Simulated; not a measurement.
System: PIr2 (Fm-3m), space group Fm-3m.

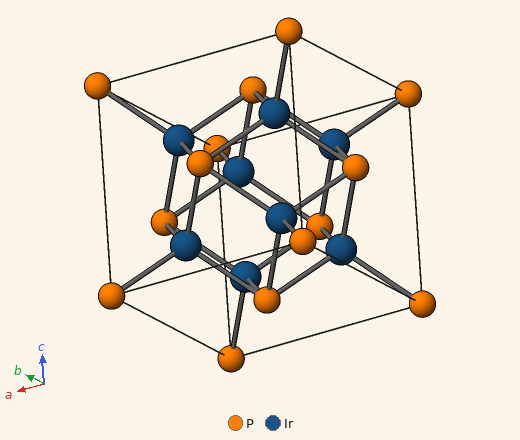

The structure (phosphorus orange, iridium blue). Some periodic images of atoms are drawn too.

```xyz
3
Lattice="0.0000 2.7383 2.7383 2.7383 0.0000 2.7383 2.7383 2.7383 0.0000" Properties=species:S:1:pos:R:3 pbc="T T T"
P     0.0000    0.0000    0.0000
Ir    1.3691    1.3691    1.3691
Ir    4.1074    4.1074    4.1074
```

Computed with an electronic-structure code: DFT PBEsol, scalar-relativistic, plane waves, PAW; PAW set soft_1. Settings: cutoff 420 eV, 16×16×16 k-mesh, 4×4×4 q-mesh, Methfessel-Paxton occupations, smearing width 0.2 eV, volume 0.97 of the rest volume, PAW set soft 1. With no gap, or one that is small against the smearing, the frequencies hang on the k mesh and the smearing, most of all near Kohn anomalies. The phonon runs are without spin polarisation, although the cell has an odd electron count. Spin-orbit coupling is left out, which can matter for the heavy elements here. The PAW files were made for PBE and serve the other functionals too.

Interpolated from a 4×4×4 q mesh.

The database entry behind the starting cell differs from later determinations by our own check (0.1 to 0.3 % short, probably kX units), so it need not match the best structure at ambient conditions.

Question: What does the calculation give for the phonon branches?

With 3 atoms in the cell there are 9 branches, three of them acoustic and zero at Γ. The masses differ by a factor of 6.2 (Ir against P): the 3 top branches, three for each P, split off, and on this path no mode lies between 222 and 354 cm⁻¹. On this path the spectrum ends at 466 cm⁻¹ (at X). No branch goes imaginary on this path.

The phonon branches at the labelled points (cm⁻¹):

| point | branch 1 | branch 2 | branch 3 | branch 4 | branch 5 | branch 6 | branch 7 | branch 8 | branch 9 |
| --- | --- | --- | --- | --- | --- | --- | --- | --- | --- |
| Γ | 0 | 0 | 0 | 197 | 197 | 197 | 357 | 357 | 357 |
| X | 38 | 85 | 85 | 163 | 163 | 222 | 364 | 364 | 466 |
| U | 54 | 114 | 118 | 160 | 173 | 218 | 363 | 381 | 426 |
| jump to K | 54 | 114 | 118 | 160 | 173 | 218 | 363 | 381 | 426 |
| Γ | 0 | 0 | 0 | 197 | 197 | 197 | 357 | 357 | 357 |
| L | 138 | 138 | 150 | 153 | 153 | 183 | 354 | 354 | 421 |
| W | 38 | 87 | 153 | 153 | 173 | 219 | 364 | 401 | 401 |
| X | 38 | 85 | 85 | 163 | 163 | 222 | 364 | 364 | 466 |

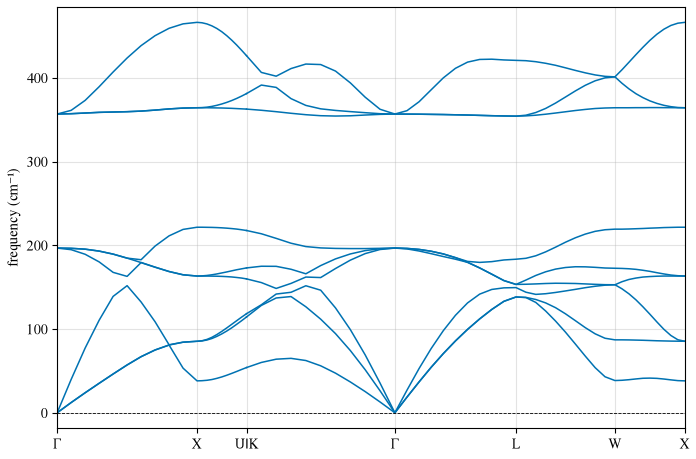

Phonon branches along the path.

Run time: 18 min on 4 threads of Arm Neoverse V2, shared host (DFPT phonons, PBEsol, PIr2, 3 atoms, k-mesh 16×16×16, cutoff 420 eV, q-mesh 4×4×4).

[Logs are printed without paths, hosts, clocks, repeated set-up lines and the standing remarks that a program may print on its own settings, such as how far it seeks lower states.]

[Hosts, paths, dates, database ids (printed as entryN), source tags and the programs' standing remarks are cut or masked in the printed files.]
